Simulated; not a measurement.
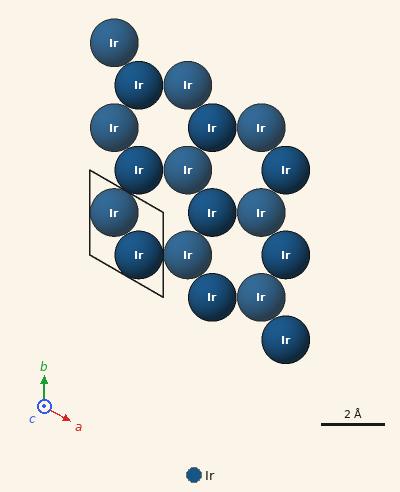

The input geometry (spheres-only view of the cell of the calculation, repeated 3 × 3 × 1, along the c axis).

Run report: Ir, geometry relaxation (part 1 of 2)

- system: Ir (P6₃/mmc, 2 atoms in the cell)
- method: DFT PBE, scalar-relativistic, plane waves, PAW, no spin polarisation

The structure was made by swapping elements on the sites of another compound; it need not be a known phase. It belongs to a series of runs on one base structure; here: Ti -> Ir on all its sites, cell and atoms relaxed.

**The input**
```yaml
crystal:
  lattice:
    - [2.6944404173, 0.0, 0.0]
    - [-1.3472202086, 2.3334538504, 0.0]
    - [0.0, 0.0, 4.2644325666]
  atoms:
    - { symbol: Ir, position: [0.3333333333, 0.6666666667, 0.25] }
    - { symbol: Ir, position: [0.6666666667, 0.3333333333, 0.75] }
basis:
  ecutwfc: 420
kpoints:
  mp_grid: { grid: [12, 12, 6] }
hamiltonian:
  xc: pbe
scf:
  occupations: { method: gaussian, width: 0.1 }
output:
  forces: true
  stress: true
  eigenvalues: true
relax:
  adjacent_minimum: "off"
  f_tol: 0.05
  max_steps: 60
  cell: { stress_tol: 0.5 }
```

Run on 1 thread of Arm Neoverse V2, 24 GiB of memory available, shared host.

Command:
```bash
dft run input.yaml --threads 1 --pin off --max-ram 2560MiB --backend cpu --events-out ev --progress --plain --runs-dir out
```

**The program's output**
```
Engine: dft, aarch64-unknown-linux-gnu
Pseudopotentials: kind: paw
Pseudopotential: Ir, paw, valence charge 17, recommended cutoff 420 eV (normal), Ir.paw
Functional definition: PBE
  parameter kappa = 0.804
  parameter beta = 0.06672455060314922
  exchange = pbe_x(kappa = kappa, mu = beta*pi^2/3)
  correlation = pbe_c(beta = beta)
Crystal: 2 atoms, lattice volume = 26.812 Å³
Basis set: ecut = 420 eV, 537 PW (Γ), exchange–correlation on 40×40×60 points (8 copies of the dense FFT grid, shifted against one another)
Bands: 21, of which v1, the nominal top of the filled ones, is band 17 counted from 1 (16 counted from 0)
Symmetry: 24 space group operations
Space group: P63/mmc (ITA 194), of the structure as read, at distance tolerance 3.0e-5 Å
k-points: 76 of 864
Non-local potential: Ir, projectors of the file, l = 0: 3, l = 1: 2, l = 2: 2, l = 3: 1
PAW form: soft (Blöchl's): semilocal exchange-correlation on the pseudo side does not see the compensation charge
PAW one-centre angular grid: Ir, 590 points (default); XC on 64 Gauss nodes
Initial density: superposition of atomic densities (neutral atoms: chi_scale 0, normalization atom), corrected by the library's trained network
Initial wavefunctions: pseudopotential atomic-orbital guess
Functional: x = pbe(κ = 0.804, μ = 0.2195149727645171), c = pbe(β = 0.06672455060314922)
SCF iter   1: F=—  HF=-23870.218104 eV  |F-HF|=—  |Δ(HF+E_count)|=         —  Δρ=9.94e-3  dr2=6.99e-3  ethr=1.77e-3  ⟨swp⟩=4.8  Hψ=6254  notcnv=0
preconditioner: auto → none  [metal: Δε(μ)=0.032 eV  Ē_g=8.662 eV  σ=0.100 eV  W_gap=0.18  n_scr=8 (ndim 8)  ℏωp=30.4 eV  f_vac=0.000  D(μ)=2.32/eV (n_scr^D=22)  sad-step TF]
SCF iter   2: F=—  HF=-23870.221533 eV  |F-HF|=—  |Δ(HF+E_count)|=   3.43e-3  Δρ=5.75e-3  dr2=2.43e-3  ethr=2.06e-5  ⟨swp⟩=2.2  Hψ=2661  notcnv=0
SCF iter   3: F=—  HF=-23870.223047 eV  |F-HF|=—  |Δ(HF+E_count)|=   1.51e-3  Δρ=2.84e-4  dr2=7.82e-6  ethr=7.14e-6  ⟨swp⟩=2.0  Hψ=2213  notcnv=0
SCF iter   4: F=—  HF=-23870.223070 eV  |F-HF|=—  |Δ(HF+E_count)|=   2.30e-5  Δρ=4.99e-5  dr2=4.00e-7  ethr=2.30e-8  ⟨swp⟩=2.1  Hψ=2397  notcnv=0
iter 5 did not close the SCF: its close was put off for the readings that it lacked (scf_convergence_deferred on its scf_iter line)
SCF iter   5: F=-23870.223070 eV  HF=-23870.223070 eV  |F-HF|=8.56e-9  |Δ(HF+E_count)|=   9.43e-8  Δρ=9.70e-6  dr2=1.39e-8  ethr=1.18e-9  ⟨swp⟩=2.0  Hψ=2600  notcnv=0
SCF iter   6: F=-23870.223070 eV  HF=-23870.223070 eV  |F-HF|=3.64e-12  |Δ(HF+E_count)|=   4.53e-9  Δρ=1.88e-6  dr2=2.28e-10  ethr=4.10e-11  ⟨swp⟩=2.7  Hψ=5069  notcnv=0
SCF 1 converged in 6 iterations: F = -23870.223070 eV  dr2 = 2.28e-10
  greatest PAW one-centre occupation: 1.000 electrons in one spin orbital (limit 2), on the Ir atom at site 1 (counted from 0), in its partial waves of l = 0
relax step   1: F+E_penalty+E_count = -23870.22307019 eV  Δ(F+E_penalty+E_count) = +0.000e0 eV  max|allowed force component| = 8.789e-17 eV/Å  Δτ_max = 0.0000 Å  P = +35.626 GPa  Ω = 26.812 Å³  (6 SCF iters, dr2 threshold 1.00e-7 eV, accepted)
Crystal: 2 atoms, lattice volume = 29.950 Å³
Basis set: ecut = 420 eV, 579 PW (Γ), exchange–correlation on 40×40×60 points (8 copies of the dense FFT grid, shifted against one another)
Initial density: handed on by an earlier stage of this run
Initial wavefunctions: those handed on with the density
iter 1 solved again at ethr=1.46e-5 eV; its pass at ethr=3.10e-3 eV (dr2=4.96e-3 eV) is discarded
SCF iter   1: F=—  HF=-23870.453735 eV  |F-HF|=—  |Δ(HF+E_count)|=         —  Δρ=5.56e-3  dr2=5.00e-3  ethr=1.46e-5  ⟨swp⟩=2.8  Hψ=9533  notcnv=0
preconditioner: auto → none  [metal: Δε(μ)=0.024 eV  Ē_g=7.536 eV  σ=0.100 eV  W_gap=0.14  n_scr=8 (ndim 8)  ℏωp=28.8 eV  f_vac=0.000  D(μ)=2.93/eV (n_scr^D=34)]
SCF iter   2: F=—  HF=-23870.453258 eV  |F-HF|=—  |Δ(HF+E_count)|=   4.77e-4  Δρ=2.48e-3  dr2=6.10e-4  ethr=1.46e-5  ⟨swp⟩=2.1  Hψ=2198  notcnv=0
SCF iter   3: F=—  HF=-23870.453394 eV  |F-HF|=—  |Δ(HF+E_count)|=   1.36e-4  Δρ=4.82e-4  dr2=3.31e-5  ethr=1.79e-6  ⟨swp⟩=1.4  Hψ=1844  notcnv=0
SCF iter   4: F=—  HF=-23870.453419 eV  |F-HF|=—  |Δ(HF+E_count)|=   2.50e-5  Δρ=4.78e-5  dr2=1.89e-7  ethr=9.74e-8  ⟨swp⟩=2.1  Hψ=2394  notcnv=0
iter 5 did not close the SCF: its close was put off for the readings that it lacked (scf_convergence_deferred on its scf_iter line)
SCF iter   5: F=-23870.453419 eV  HF=-23870.453419 eV  |F-HF|=3.57e-10  |Δ(HF+E_count)|=   1.37e-7  Δρ=6.39e-6  dr2=3.22e-9  ethr=5.57e-10  ⟨swp⟩=2.5  Hψ=2501  notcnv=0
SCF iter   6: F=-23870.453419 eV  HF=-23870.453419 eV  |F-HF|=1.46e-11  |Δ(HF+E_count)|=  6.15e-10  Δρ=4.58e-7  dr2=4.26e-11  ethr=9.48e-12  ⟨swp⟩=1.1  Hψ=4686  notcnv=0
SCF 2 converged in 6 iterations: F = -23870.453419 eV  dr2 = 4.26e-11
relax step   2: F+E_penalty+E_count = -23870.45341939 eV  Δ(F+E_penalty+E_count) = -2.303e-1 eV  max|allowed force component| = 8.789e-17 eV/Å  Δτ_max = 0.0000 Å  P = -8.834 GPa  Ω = 29.950 Å³  energy of the carried Pulay correction = -1.967e-3 eV  (6 SCF iters, dr2 threshold 2.00e-7 eV, accepted)
Crystal: 2 atoms, lattice volume = 29.267 Å³
Basis set: ecut = 420 eV, 573 PW (Γ), exchange–correlation on 40×40×60 points (8 copies of the dense FFT grid, shifted against one another)
iter 1 solved again at ethr=1.29e-6 eV; its pass at ethr=3.10e-3 eV (dr2=4.38e-4 eV) is discarded
SCF iter   1: F=—  HF=-23870.479854 eV  |F-HF|=—  |Δ(HF+E_count)|=         —  Δρ=1.45e-3  dr2=3.16e-4  ethr=1.29e-6  ⟨swp⟩=2.0  Hψ=9269  notcnv=0
preconditioner: auto → none  [metal: Δε(μ)=0.009 eV  Ē_g=7.749 eV  σ=0.100 eV  W_gap=0.05  n_scr=8 (ndim 8)  ℏωp=29.1 eV  f_vac=0.000  D(μ)=2.76/eV (n_scr^D=34)]
SCF iter   2: F=—  HF=-23870.479791 eV  |F-HF|=—  |Δ(HF+E_count)|=   6.30e-5  Δρ=6.21e-4  dr2=3.17e-5  ethr=9.28e-7  ⟨swp⟩=2.1  Hψ=2292  notcnv=0
SCF iter   3: F=—  HF=-23870.479809 eV  |F-HF|=—  |Δ(HF+E_count)|=   1.80e-5  Δρ=1.41e-4  dr2=1.81e-6  ethr=9.32e-8  ⟨swp⟩=1.0  Hψ=1596  notcnv=0
iter 4 did not close the SCF: its close was put off for the readings that it lacked (scf_convergence_deferred on its scf_iter line)
SCF iter   4: F=-23870.479809 eV  HF=-23870.479809 eV  |F-HF|=3.21e-9  |Δ(HF+E_count)|=   1.91e-7  Δρ=8.87e-6  dr2=5.00e-9  ethr=5.34e-9  ⟨swp⟩=2.6  Hψ=2589  notcnv=0
iter 5 did not close the SCF: its close was put off for the readings that it lacked (scf_convergence_deferred on its scf_iter line)
SCF iter   5: F=-23870.479809 eV  HF=-23870.479809 eV  |F-HF|=0.00e0  |Δ(HF+E_count)|=   3.89e-9  Δρ=1.29e-6  dr2=1.07e-10  ethr=1.47e-11  ⟨swp⟩=2.3  Hψ=2624  notcnv=0
SCF iter   6: F=-23870.479809 eV  HF=-23870.479809 eV  |F-HF|=3.64e-12  |Δ(HF+E_count)|=  1.82e-11  Δρ=1.40e-7  dr2=1.70e-12  ethr=1.00e-12  ⟨swp⟩=1.0  Hψ=3496  notcnv=0
SCF 3 converged in 6 iterations: F = -23870.479809 eV  dr2 = 1.70e-12
relax step   3: F+E_penalty+E_count = -23870.47980892 eV  Δ(F+E_penalty+E_count) = -2.639e-2 eV  max|allowed force component| = 6.939e-17 eV/Å  Δτ_max = 0.0000 Å  P = -1.596 GPa  Ω = 29.267 Å³  energy of the carried Pulay correction = -1.570e-3 eV  (6 SCF iters, dr2 threshold 2.00e-7 eV, accepted)
Crystal: 2 atoms, lattice volume = 29.097 Å³
iter 1 solved again at ethr=1.78e-7 eV; its pass at ethr=3.10e-3 eV (dr2=6.06e-5 eV) is discarded
SCF iter   1: F=—  HF=-23870.481671 eV  |F-HF|=—  |Δ(HF+E_count)|=         —  Δρ=7.89e-4  dr2=5.25e-5  ethr=1.78e-7  ⟨swp⟩=2.5  Hψ=8950  notcnv=0
preconditioner: auto → none  [metal: Δε(μ)=0.021 eV  Ē_g=7.808 eV  σ=0.100 eV  W_gap=0.12  n_scr=8 (ndim 8)  ℏωp=29.2 eV  f_vac=0.000  D(μ)=2.65/eV (n_scr^D=34)]
SCF iter   2: F=—  HF=-23870.481681 eV  |F-HF|=—  |Δ(HF+E_count)|=   1.05e-5  Δρ=3.65e-4  dr2=8.84e-6  ethr=1.54e-7  ⟨swp⟩=1.9  Hψ=2154  notcnv=0
SCF iter   3: F=—  HF=-23870.481681 eV  |F-HF|=—  |Δ(HF+E_count)|=   7.51e-7  Δρ=4.13e-5  dr2=2.05e-7  ethr=2.60e-8  ⟨swp⟩=1.0  Hψ=1596  notcnv=0
iter 4 did not close the SCF: its close was put off for the readings that it lacked (scf_convergence_deferred on its scf_iter line)
SCF iter   4: F=-23870.481681 eV  HF=-23870.481681 eV  |F-HF|=5.97e-10  |Δ(HF+E_count)|=   2.73e-8  Δρ=6.03e-6  dr2=2.22e-9  ethr=6.04e-10  ⟨swp⟩=2.2  Hψ=2416  notcnv=0
iter 5 did not close the SCF: its close was put off for the readings that it lacked (scf_convergence_deferred on its scf_iter line)
SCF iter   5: F=-23870.481681 eV  HF=-23870.481681 eV  |F-HF|=1.46e-11  |Δ(HF+E_count)|=  6.26e-10  Δρ=4.56e-7  dr2=1.59e-11  ethr=6.52e-12  ⟨swp⟩=2.5  Hψ=2494  notcnv=0
SCF iter   6: F=-23870.481681 eV  HF=-23870.481681 eV  |F-HF|=3.64e-12  |Δ(HF+E_count)|=  1.09e-11  Δρ=4.89e-8  dr2=2.13e-13  ethr=1.00e-12  ⟨swp⟩=1.0  Hψ=3496  notcnv=0
SCF 4 converged in 6 iterations: F = -23870.481681 eV  dr2 = 2.13e-13
relax step   4: F+E_penalty+E_count = -23870.48168066 eV  Δ(F+E_penalty+E_count) = -1.872e-3 eV  max|allowed force component| = 2.776e-17 eV/Å  Δτ_max = 0.0000 Å  P = +0.347 GPa  Ω = 29.097 Å³  energy of the carried Pulay correction = -1.475e-3 eV  (6 SCF iters, dr2 threshold 2.00e-7 eV, accepted)
Crystal: 2 atoms, lattice volume = 29.124 Å³
iter 1 solved again at ethr=1.45e-8 eV; its pass at ethr=3.10e-3 eV (dr2=4.94e-6 eV) is discarded
SCF iter   1: F=—  HF=-23870.481727 eV  |F-HF|=—  |Δ(HF+E_count)|=         —  Δρ=1.93e-4  dr2=2.92e-6  ethr=1.45e-8  ⟨swp⟩=3.1  Hψ=8382  notcnv=0
preconditioner: auto → none  [metal: Δε(μ)=0.027 eV  Ē_g=7.798 eV  σ=0.100 eV  W_gap=0.15  n_scr=8 (ndim 8)  ℏωp=29.2 eV  f_vac=0.000  D(μ)=2.62/eV (n_scr^D=34)]
SCF iter   2: F=—  HF=-23870.481745 eV  |F-HF|=—  |Δ(HF+E_count)|=   1.83e-5  Δρ=9.02e-5  dr2=5.43e-7  ethr=8.60e-9  ⟨swp⟩=1.0  Hψ=1598  notcnv=0
iter 3 did not close the SCF: its close was put off for the readings that it lacked (scf_convergence_deferred on its scf_iter line)
SCF iter   3: F=-23870.481745 eV  HF=-23870.481745 eV  |F-HF|=4.28e-9  |Δ(HF+E_count)|=   7.19e-8  Δρ=7.28e-6  dr2=7.74e-9  ethr=1.60e-9  ⟨swp⟩=1.0  Hψ=1596  notcnv=0
iter 4 did not close the SCF: its close was put off for the readings that it lacked (scf_convergence_deferred on its scf_iter line)
SCF iter   4: F=-23870.481745 eV  HF=-23870.481745 eV  |F-HF|=5.82e-11  |Δ(HF+E_count)|=   1.89e-9  Δρ=1.41e-6  dr2=1.33e-10  ethr=2.28e-11  ⟨swp⟩=2.2  Hψ=2664  notcnv=0
iter 5 did not close the SCF: its close was put off for the readings that it lacked (scf_convergence_deferred on its scf_iter line)
SCF iter   5: F=-23870.481745 eV  HF=-23870.481745 eV  |F-HF|=7.28e-12  |Δ(HF+E_count)|=  6.55e-11  Δρ=2.44e-7  dr2=4.83e-12  ethr=1.00e-12  ⟨swp⟩=1.0  Hψ=1596  notcnv=0
SCF iter   6: F=-23870.481745 eV  HF=-23870.481745 eV  |F-HF|=1.46e-11  |Δ(HF+E_count)|=  7.28e-12  Δρ=3.07e-8  dr2=1.09e-13  ethr=1.00e-12  ⟨swp⟩=1.0  Hψ=3496  notcnv=0
SCF 5 converged in 6 iterations: F = -23870.481745 eV  dr2 = 1.09e-13
relax step   5: F+E_penalty+E_count = -23870.48174498 eV  Δ(F+E_penalty+E_count) = -6.432e-5 eV  max|allowed force component| = 6.014e-17 eV/Å  Δτ_max = 0.0000 Å  P = +0.028 GPa  Ω = 29.124 Å³  energy of the carried Pulay correction = -1.493e-3 eV  (6 SCF iters, dr2 threshold 2.00e-7 eV, accepted)
Initial wavefunctions: pseudopotential atomic-orbital guess (no wavefunctions were taken with the density)
iter 1 solved again at ethr=2.21e-8 eV; its pass at ethr=3.10e-3 eV (dr2=7.51e-6 eV) is discarded
SCF iter   1: F=—  HF=-23870.482477 eV  |F-HF|=—  |Δ(HF+E_count)|=         —  Δρ=6.58e-4  dr2=4.39e-6  ethr=2.21e-8  ⟨swp⟩=3.0  Hψ=10454  notcnv=0
SCF iter   2: F=—  HF=-23870.482630 eV  |F-HF|=—  |Δ(HF+E_count)|=   1.52e-4  Δρ=3.27e-4  dr2=9.99e-7  ethr=1.29e-8  ⟨swp⟩=1.0  Hψ=1596  notcnv=0
SCF iter   3: F=—  HF=-23870.482671 eV  |F-HF|=—  |Δ(HF+E_count)|=   4.08e-5  Δρ=1.42e-5  dr2=1.25e-8  ethr=2.94e-9  ⟨swp⟩=2.0  Hψ=2783  notcnv=0
iter 4 did not close the SCF: its close was put off for the readings that it lacked (scf_convergence_deferred on its scf_iter line)
SCF iter   4: F=-23870.482671 eV  HF=-23870.482671 eV  |F-HF|=3.47e-9  |Δ(HF+E_count)|=   6.87e-8  Δρ=3.33e-6  dr2=3.98e-10  ethr=3.69e-11  ⟨swp⟩=2.5  Hψ=2678  notcnv=0
iter 5 did not close the SCF: its close was put off for the readings that it lacked (scf_convergence_deferred on its scf_iter line)
SCF iter   5: F=-23870.482671 eV  HF=-23870.482671 eV  |F-HF|=5.09e-11  |Δ(HF+E_count)|=   3.46e-9  Δρ=3.23e-7  dr2=4.68e-12  ethr=1.17e-12  ⟨swp⟩=2.0  Hψ=2887  notcnv=0
SCF iter   6: F=-23870.482671 eV  HF=-23870.482671 eV  |F-HF|=1.46e-11  |Δ(HF+E_count)|=  5.09e-11  Δρ=3.07e-8  dr2=9.08e-14  ethr=1.00e-12  ⟨swp⟩=1.0  Hψ=3496  notcnv=0
SCF 6 converged in 6 iterations: F = -23870.482671 eV  dr2 = 9.08e-14
relax step   6: F+E_penalty+E_count = -23870.48267067 eV  Δ(F+E_penalty+E_count) = -9.257e-4 eV  max|allowed force component| = 1.018e-16 eV/Å  Δτ_max = 0.0000 Å  P = -0.019 GPa  Ω = 29.124 Å³  stress off target by 3.07e-2 GPa  SCF on the basis re-selected at this cell (its energy is not comparable with the rows above)  (6 SCF iters)
```

The PBE cell relaxation behind this (2 atoms in its input) needed 11 s of wall time on one thread of Arm Neoverse V2. The machine was shared, and the program was a development build.
